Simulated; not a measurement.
# Tl_Al in AlN (P6_3mc), charge +1, part 2 of 2

One charge state (+1) of a substitutional impurity in AlN (P6_3mc), run in a cell of 72 host atoms with 1 Al taken out and 1 Tl put in.

Plane-wave PAW DFT, r2SCAN; relaxation and single points of a defect supercell at fixed charge in a uniform background.

So far: Starting point; Relaxation, r2SCAN.

### Step 2. Relaxation, r2SCAN (continued)

Level of this step: plane-wave PAW DFT, r2SCAN; relaxation of all atoms of a defect supercell at fixed charge in a uniform background; PAW set soft_1.

The steps of the relaxation:

| step | energy less that of the first step (eV) | largest force component (eV/Å) |
| --- | --- | --- |
| 1 | 0.0000 | 10.3916 |
| 2 | -5.0869 | 3.5793 |
| 3 | -6.8500 | 1.0655 |
| 4 | -7.0728 | 0.1681 |
| 5 | -7.0786 | 0.0587 |
| 6 | -7.0697 | 0.1818 |
| 7 | -7.0797 | 0.0178 |

Relaxation step 6 was tried and not accepted.

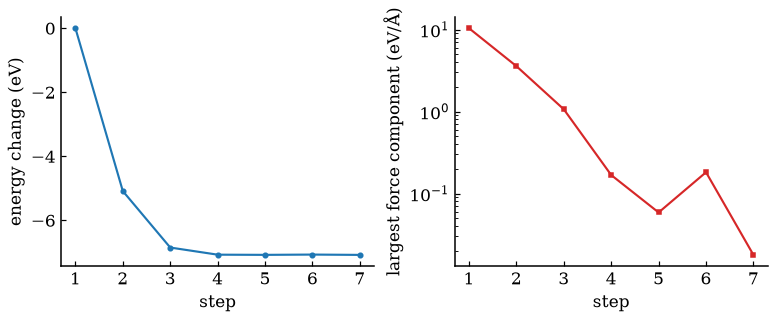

Energy and largest force along the relaxation.

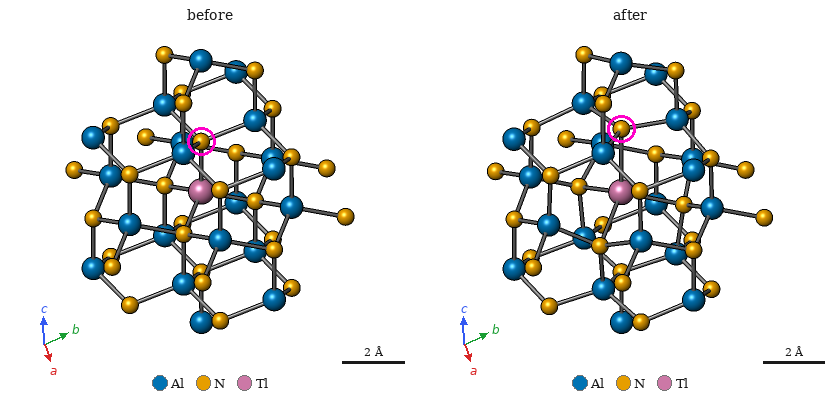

Before and after: the atoms that start within 5 Å of the centre. N40, which moves most, is ringed if it is among them.

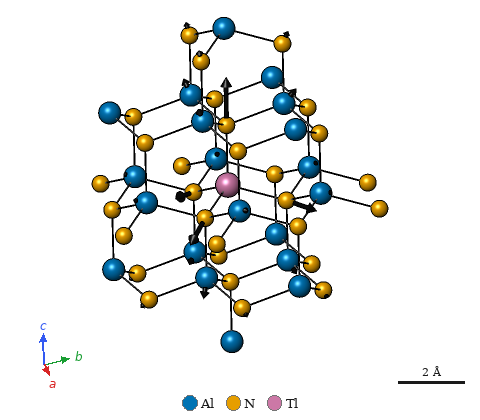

Displacements in the relaxation from the typed sites near the centre, exaggerated, the mean shift taken out; the longest in the cell stands for 0.54 Å.

The atoms that moved most (Å, from the sites as typed, ahead of the random displacement, the mean shift of all atoms taken out):

| atom | dx | dy | dz | length |
| --- | --- | --- | --- | --- |
| N40 | -0.020 | 0.013 | 0.537 | 0.538 |
| N35 | 0.351 | -0.203 | -0.193 | 0.449 |
| N11 | -0.265 | -0.156 | -0.131 | 0.334 |
| N43 | 0.004 | 0.304 | -0.127 | 0.329 |
| Al33 | 0.055 | -0.032 | -0.142 | 0.155 |
| Al45 | -0.003 | 0.086 | 0.098 | 0.130 |
| Al13 | -0.075 | -0.039 | 0.098 | 0.129 |
| Al37 | 0.048 | -0.028 | 0.092 | 0.107 |

The largest force component ends at 0.0178 eV/Å, within the tolerance of 0.02 eV/Å. The energy fell by 7.08 eV, counted from the randomly displaced start.

Neighbours of Tl34 at the end:

| atom | distance (Å) |
| --- | --- |
| N11 | 2.219 |
| N43 | 2.219 |
| N35 | 2.346 |
| N40 | 2.425 |
| N36 | 3.061 |
| Al10 | 3.140 |
| Al42 | 3.141 |
| Al2 | 3.148 |
| Al66 | 3.154 |
| Al26 | 3.164 |
| Al58 | 3.167 |
| Al9 | 3.169 |
| Al37 | 3.170 |
| Al41 | 3.170 |
| Al13 | 3.183 |
| Al45 | 3.187 |

### Step 3. Levels and charges at this geometry

The relaxed structure is kept and the sampling changed to a 2×2×2 shifted mesh. This run also reports how far each state near the gap is spread, and the spin density at the nuclei.

The sampling is now a 2×2×2 shifted mesh.

qp1_M3.point/input.yaml

```yaml
crystal:
  checkpoint: "../qp1_M3.relax.run"
  host: checkpoint
total_charge: 1
basis:
  ecutwfc: 500
  xc_grid: 2
hamiltonian:
  xc: r2scan
  pseudopotentials: { kind: paw, paw: { folder: soft_1 } }
kpoints:
  mp_grid: { grid: [2, 2, 2], shift: [0.5, 0.5, 0.5] }
magnetization:
  spin_polarized: true
  initial_magnetization: 3
  spin_locking: { lock_magnetization: hard }
scf:
  occupations: { method: fermi_dirac, width: 0.01 }
  max_iter: 60
output:
  forces: true
  eigenvalues: true
  charged_corrections:
    epsilon: [4.49, 4.49, 4.72]
    static_epsilon: [8.15, 8.15, 9.65]
    defect_position: [0.444444, 0.555556, 0.499602]
  eigenstates: { localisation: true }
  populations: true
  efg: {}
checkpoint:
  read: "../qp1_M3.relax.run"
  write: "../qp1_M3.point.run"
  compress: false
  write_wavefunctions: false
  write_every: 100000
```

The run is started by

```bash
$ dft run input.yaml --threads 4 --pin off --max-ram 15073MiB --backend cpu --events-out ev --progress --plain --runs-dir out
```

Numbers of over 12 decimals in the logs are rounded to 6 here.

Log:

```text
[...]
crystal.checkpoint: the structure is that of <dir>, a `relax` run, at its step 7: its result, under r2scan at a charge of 1 e; 72 atoms read, 0 with a starting moment; crystal.structure_sha256 for this input is
Tl: output.efg is read without spin–orbit coupling, which moves field gradients at and beside such atoms by some per cent and up to a factor of two; PAW files take it under magnetization.noncollinear and magnetization.spin_orbit
[...]
Crystal: 72 atoms, lattice volume = 748.907 Å³
Basis set: ecut = 500 eV, 18913 PW (Γ), exchange–correlation on 144×144×150 points (8 copies of the dense FFT grid, shifted against one another)
Bands: 222, of which v1, the nominal top of the filled ones, is band 149 counted from 1 (148 counted from 0)
Symmetry: 1 space group operations
[...]
k-points: 4 of 8 (time reversal used)
[...]
Stability of the state it starts from, as read at its close in the collinear treatment: not read, because the mixer in use, unlike msr1, does not test its closes by its own steps (another_mixer); its run was given moments
Starting moments: Σ|m| = 3 μB on 72 of 72 sites; this step starts from the density that it was given
[...]
SCF iter   1: F=—  HF=-44343.186342 eV  |F-HF|=—  |Δ(HF+E_count)|=         —  Δρ=1.80e-3 (↑7.26e-4 ↓1.80e-3)  dr2=4.55e-2  dr2_τ=6.82e-4  dr2_m=5.49e-3  M=3.000 μB ∫|m|=3.260 μB  β_m=1.20  ethr=1.56e-5  ⟨swp⟩=8.8  Hψ=12756  notcnv=0
[...]
spin=Collinear: Kerker preconditioning applied to the charge; magnetization (m = ρ↑ − ρ↓) channel mixes plain (no charge-response kernel on spin).
SCF iter   2: F=—  HF=-44343.196796 eV  |F-HF|=—  |Δ(HF+E_count)|=   1.05e-2  Δρ=2.64e-3 (↑6.95e-4 ↓2.64e-3)  dr2=1.39e-1  dr2_τ=7.43e-4  dr2_m=8.23e-3  M=3.000 μB ∫|m|=3.255 μB  β_m=1.20  ethr=1.53e-5  ⟨swp⟩=2.1  Hψ=3416  notcnv=0  defer=64
[...]
SCF iter  16: F=-44343.187305 eV  HF=-44343.187305 eV  |F-HF|=2.23e-9  |Δ(HF+E_count)|=   5.76e-8  Δρ=1.78e-6 (↑1.78e-6 ↓1.72e-6)  dr2=5.48e-8  dr2_τ=8.77e-10  dr2_m=2.17e-9  M=3.000 μB ∫|m|=3.250 μB  ethr=3.37e-11  ⟨swp⟩=8.6  Hψ=6417  notcnv=0
SCF 1 converged in 16 iterations: F = -44343.187305 eV  dr2 = 5.48e-8
[...]
at 1 of the mixer's solves, the last at iteration 2, it left a direction of its history that read negative out of its fit and stepped the other way along it
this state was not tested for a lower state beside it, because the mixer in use, unlike msr1, does not test its closes by its own steps (another_mixer; see scf.mixing.algorithm and scf.lower_state_search)
SCF converged after 16 iterations
Magnetization: 3.0000 μB (150.0000 up, 147.0000 down)
Absolute magnetization: 3.2504 μB (∫|ρ↑−ρ↓|, with the PAW one-centre terms)
[...]
Per-site moments (μB) at R_I (Å): [(0.00015419, 0.773413), (-0.000230846, 0.759817), (0.0079186, 0.772611), [... 69 left out ...]
Free energy (F): -44343.187305 eV
[...]
Internal energy: -44343.181931 eV  (E = F + TS)
E sigma→0 (E₀):  -44343.184618 eV
Entropy (-TS):   -0.005374 eV (-0.075 meV/atom)
Fermi energy:    8.608976 (↑ 11.197191, ↓ 7.454624) eV
[...]
--- Forces (eV/Å), atoms counted from 1 ---
  atom   1  Al     0.07305582    -0.02363555    -0.02659713
  atom   2  Al     0.19596935    -0.07430147     0.12668555
  [... 7 atoms left out ...]
  atom  10  Al    -0.11239720     0.01607325    -0.02858951
  atom  11  N     -0.17783777     0.05503526    -0.13868884
  [... 22 atoms left out ...]
  atom  34  Tl     0.34553873    -0.19123015     0.14247937
  atom  35  N     -0.16932339     0.09423867     0.15344981
  atom  36  N     -0.05900962     0.04351300     0.04857837
  [... 3 atoms left out ...]
  atom  40  N      0.05873311    -0.04427848    -0.06654209
  [... 1 atom left out ...]
  atom  42  Al    -0.07685413     0.10156076    -0.00716416
  atom  43  N     -0.13909727     0.12397549    -0.16683363
  [... 14 atoms left out ...]
  atom  58  Al    -0.08611209    -0.14753981    -0.07912922
  [... 7 atoms left out ...]
  atom  66  Al     0.16634301    -0.13307198     0.12750072
  [... 6 atoms left out ...]
  max |Σ_I F_I| component: 3.96e-2 eV/Å
--- PAW observables at the nuclei: V_zz in 10²¹ V/m², potentials from the cell's mean, atoms counted from 1 ---
  [... 18 lines on atoms farther from the defect left out ...]
  atom  10  Al V_zz =    -1.027392   η = 0.1378   by run symmetry: allowed
            electrostatic potential = -1231.454131 V   contact ρ = 10108.303827 e/Å³   contact ρ_s (e/Å³): all electrons -0.073027, valence -0.074920
  atom  11  N  V_zz =    +4.733348   η = 0.0479   by run symmetry: allowed
[...]
atom  34  Tl V_zz =   +29.510698   η = 0.7596   by run symmetry: allowed
[...]
atom  35  N  V_zz =    +7.384456   η = 0.0288   by run symmetry: allowed
[...]
atom  36  N  V_zz =    +0.324578   η = 0.2595   by run symmetry: allowed
[...]
atom  40  N  V_zz =    +7.075567   η = 0.0185   by run symmetry: allowed
[...]
atom  42  Al V_zz =    -1.021126   η = 0.1132   by run symmetry: allowed
[...]
atom  43  N  V_zz =    +4.785657   η = 0.0470   by run symmetry: allowed
[...]
atom  58  Al V_zz =    -1.285983   η = 0.6800   by run symmetry: allowed
[...]
atom  66  Al V_zz =    -1.000623   η = 0.4257   by run symmetry: allowed
[...]
F Makov-Payne    = n/a  (the rows are of the electrons' constant alone; dft place-levels tells what screens the charge)
[...]
--- Band table (eV; the first three rows and the last of 8) ---
[...]
[... further k-points left out ...]
--- Löwdin populations: 72 sites ---
  site symbol       q [e]    m [muB]
     0     Al      1.8482    -0.0007
     1     Al      1.8563    -0.0096
  [... 7 atoms left out ...]
     9     Al      1.8603    -0.0076
    10      N      5.9261     0.3733
  [... 22 atoms left out ...]
    33     Tl     12.3873     0.3692
    34      N      5.8381     0.6145
    35      N      6.0321     0.0478
  [... 3 atoms left out ...]
    39      N      5.8357     0.6546
  [... 1 atom left out ...]
    41     Al      1.8603    -0.0076
    42      N      5.9253     0.3739
  [... 14 atoms left out ...]
    57     Al      1.8636    -0.0149
  [... 7 atoms left out ...]
    65     Al      1.8558    -0.0097
  [... 6 atoms left out ...]
  spilling = 0.008048 (of n_electrons = 297.000000)
```

Run time: 4.1 min. Hardware: 4 threads of Arm Neoverse V2, shared host; peak memory 4.8 GiB.

The column dr2 measures how far the density is from self-consistency, as an energy; F and HF (Harris–Foulkes) agree once it is small.

Under r2SCAN at a 2×2×2 shifted mesh the largest force component on this structure is 0.35 eV/Å, so it isn't at rest in these settings.

From eigenstates.tsv, first k-point; energies on the run's zero. The participation number counts the atoms that a state is spread over, of 72; bands count from 0.

| spin | band | energy (eV) | occupation | participation | largest share on | share |
| --- | --- | --- | --- | --- | --- | --- |
| down | 141 | 6.656 | 1.00 | 38.9 | N39 | 0.06 |
| down | 142 | 6.754 | 1.00 | 39.2 | N63 | 0.05 |
| down | 143 | 6.802 | 1.00 | 37.1 | N36 | 0.06 |
| down | 144 | 6.848 | 1.00 | 37.1 | N27 | 0.06 |
| down | 145 | 6.888 | 1.00 | 37.6 | N60 | 0.05 |
| down | 146 | 7.042 | 1.00 | 24.0 | N11 | 0.12 |
| down | 147 | 7.622 | 0.00 | 11.0 | N35 | 0.19 |
| down | 148 | 7.836 | 0.00 | 7.8 | N40 | 0.28 |
| down | 149 | 11.271 | 0.00 | 7.6 | Tl34 | 0.24 |
| down | 150 | 13.059 | 0.00 | 39.8 | Tl34 | 0.09 |
| down | 151 | 13.121 | 0.00 | 48.2 | Tl34 | 0.06 |
| up | 144 | 6.639 | 1.00 | 39.7 | N68 | 0.05 |
| up | 145 | 6.785 | 1.00 | 40.0 | N44 | 0.04 |
| up | 146 | 6.814 | 1.00 | 36.4 | N28 | 0.06 |
| up | 147 | 6.831 | 1.00 | 37.4 | N4 | 0.05 |
| up | 148 | 6.944 | 1.00 | 43.5 | N15 | 0.04 |
| up | 149 | 9.757 | 1.00 | 6.3 | Tl34 | 0.30 |
| up | 150 | 12.781 | 0.00 | 19.8 | Tl34 | 0.17 |
| up | 151 | 12.896 | 0.00 | 22.8 | Tl34 | 0.16 |
| up | 152 | 13.168 | 0.00 | 58.3 | Tl34 | 0.04 |
| up | 153 | 13.284 | 0.00 | 61.8 | Al45 | 0.04 |
| up | 154 | 13.433 | 0.00 | 65.1 | Al22 | 0.03 |

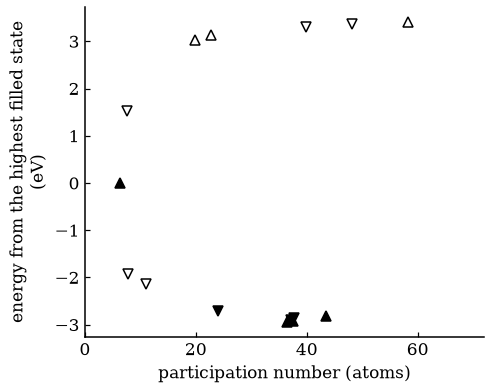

States next to the filling edge at the first k-point: energy against spread. Filled marks are occupied, open marks empty; triangles up and down are the spins.

Löwdin populations of the atoms near the centre, and their excess over far atoms of the same element, which can also hold differences between inequivalent host sites (the log counts sites from 0):

| atom | distance from the centre (Å) | electrons | excess |
| --- | --- | --- | --- |
| Tl34 | 0.02 | 12.387 | - |
| N43 | 2.21 | 5.925 | -0.133 |
| N11 | 2.23 | 5.926 | -0.132 |
| N35 | 2.33 | 5.838 | -0.220 |
| N40 | 2.44 | 5.836 | -0.222 |
| N36 | 3.04 | 6.032 | -0.026 |
| Al66 | 3.14 | 1.856 | 0.005 |
| Al42 | 3.14 | 1.860 | 0.009 |

The largest moments in the atoms' spheres: N40 0.48, N35 0.44, N43 0.27, N11 0.27, Tl34 0.13, N59 0.08 μB.

Isotropic hyperfine couplings from the contact spin densities (Fermi contact term with core polarisation, no dipolar part), the largest:

| atom | isotope | distance from the centre (Å) | contact spin density (e/Å³) | A (MHz) |
| --- | --- | --- | --- | --- |
| Tl34 | 205Tl | 0.02 | 164 | 21282.8 |
| N40 | 14N | 2.44 | 1.48 | 23.6 |
| N35 | 14N | 2.33 | 1.26 | 20.1 |
| N11 | 14N | 2.23 | 0.948 | 15.1 |
| N43 | 14N | 2.21 | 0.942 | 15.0 |
| Al26 | 27Al | 3.16 | -0.150 | -8.6 |
| Al58 | 27Al | 3.15 | -0.150 | -8.6 |
| Al13 | 27Al | 3.20 | -0.143 | -8.2 |
| Al37 | 27Al | 3.18 | -0.143 | -8.2 |
| Al45 | 27Al | 3.20 | -0.142 | -8.2 |

From the caveats of place-levels on the r2SCAN run of this state at a 2×2×2 shifted mesh, each cut to its opening words:

- charge +1 (3 μB): it parts from the run at its places by a charge that spreads by about 2.4 Å along one vector (1.7 Å or more is wide), by its potential at epsilon [4.49, 4.49, [...]
- charge +1 (3 μB): its alignment with the host at atomic sites is doubtful: the mean over the far sites moves by -0.0686 eV from their farther parts to their nearer, more than [...]
- charge +1 (3 μB): the host's ions (past the first shell or, of a walk that freed a part, those that it held) aren't shown at rest: they stand up to 0.156 Å off their sites, 2.87 [...]
- charge +1 (3 μB): its displacements don't fall off away from the defect: farther atoms stand 0.027 Å off the host's places
- charge +1 (3 μB): its moments are held at its close (magnetization.spin_locking), by a field of 1.151 eV a Bohr magneton, and its energy and levels are of the state that this [...]
- charge +1 (3 μB): flagged: stability check not made

### Step 4. Outcome

```
charge                                                                 : +1
total moment                                                           : 3.00 μB, locked in the input
energy over the lowest state of this charge, uncorrected               : 3.34 eV
energy gained in the first finished relaxation of this state as set up : 7.08 eV, from the randomly displaced start
largest displacement from the ideal sites                              : 0.54 Å
neighbours of Tl34                                                     : N 2.22, N 2.22, N 2.35, N 2.43, N 3.06, Al 3.14, Al 3.14, Al 3.15, Al 3.15, Al 3.16, Al 3.17, Al 3.17, Al 3.17, Al 3.17 Å
move of Tl34 off its site                                              : 0.02 Å
states at the filling edge                                             : filled in part
largest moment in an atom's sphere                                     : 0.48 μB on N40; 1 other comes within a tenth of that
```

What this shows: At charge +1 the cell relaxes by 7.08 eV from its start (a figure that depends in part on that start) in its first finished relaxation; after the last one (r2SCAN) atoms stand up to 0.54 Å from the ideal sites. place-levels (r2SCAN) holds charge +1 at 1 μB (lowest) and 3 μB (3.32 eV over the lowest), and puts (+1/0) at -0.10 eV (with band filling) above the valence top, with a gap of 4.88 eV. Another run of this charge, with another spin or start, lies 3.34 eV lower under r2SCAN at a 2×2×2 shifted mesh, so this is not the ground state. The energy fell by 7.080 eV from the randomly displaced start; against the sites as typed, N40 ends farthest off, by 0.54 Å, once the mean shift is taken out. Under r2SCAN at a 2×2×2 shifted mesh, some levels at the filling edge are filled in part, under a smearing of 0.01 eV. What this leaves open: r2SCAN makes the gap too small and tends to spread out bound carriers; spin–orbit coupling, which can matter with heavy atoms, is left out; force components of up to 0.35 eV/Å remain in a run at the final settings.

[Logs are printed without paths, hosts, clocks, repeated set-up lines and the standing remarks that a program may print on its own settings, such as how far it seeks lower states.]

[Hosts, paths, dates, database ids (printed as entryN), source tags and the programs' standing remarks are cut or masked in the printed files.]

[A defect's name tells the site on which it was built; relaxed atoms can leave that site.]

[For some hosts the program warned that the k-mesh of the response run may be too coarse for force constants and the static dielectric constant; such warnings are not shown here.]
